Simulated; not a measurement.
System: Ga3BSb2, space group P4/mmm, 6 atoms in the cell.

```xyz
6
Lattice="3.0371 0.0000 0.0000 0.0000 3.0371 0.0000 0.0000 0.0000 13.2202" Properties=species:S:1:pos:R:3 pbc="T T T"
Ga    0.0000    0.0000   11.8625
Ga    0.0000    0.0000    1.3578
Ga    0.0000    0.0000    6.6101
B     1.5186    1.5186    0.0000
Sb    1.5186    1.5186    3.9752
Sb    1.5186    1.5186    9.2450
```

DFT PBE, scalar-relativistic, plane waves, PAW, no spin polarisation, 12×12×4 k mesh, Gaussian smearing of 0.1 eV.

Predict the main features of the band structure and density of states. The path is Γ–X–M–Γ–Z–R–A–Z|X–R|M–A.

A metal: 7 bands cross the Fermi level along this path. The density of states at the Fermi level is about 3.1 per eV and cell (mean within 0.25 eV), or 0.51 per atom. By projected weight, the states within 0.3 eV of the Fermi level are Ga (40 %), Sb (40 %) and B (20 %).

The structure is an invented one, so it need not be a known or stable phase.

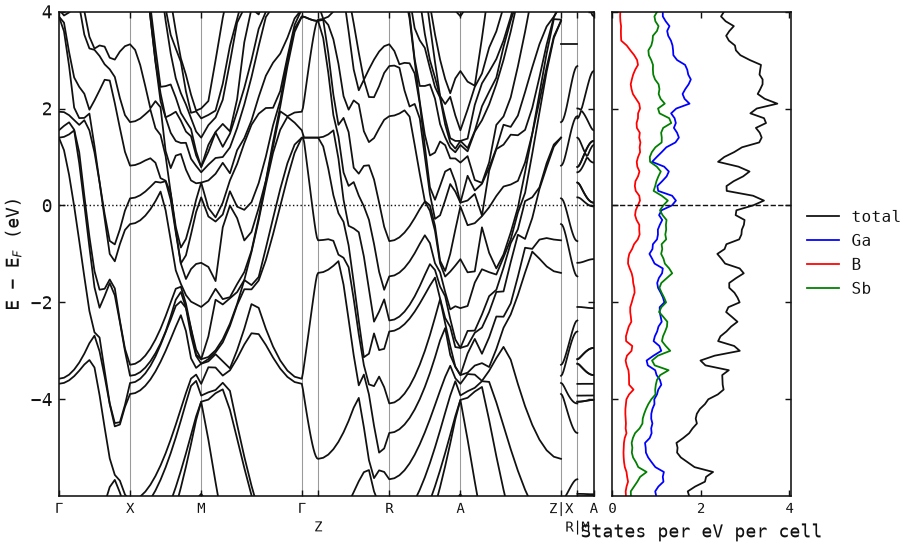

Band structure and density of states. Energies are counted from the Fermi level. The partial curves are projected on Löwdin-orthogonalised atomic shells.

Cost: the PBE single point behind this (6 atoms in its input) took 61 s on one thread of AMD EPYC 9R45 (Zen 5), with a peak memory of 0.83 GiB. Launch command: `dft run input.yaml --threads 1 --pin off --max-ram 2560MiB --backend cpu --events-out ev --progress --plain --runs-dir out`. The host was shared with other jobs. The program was a development build.
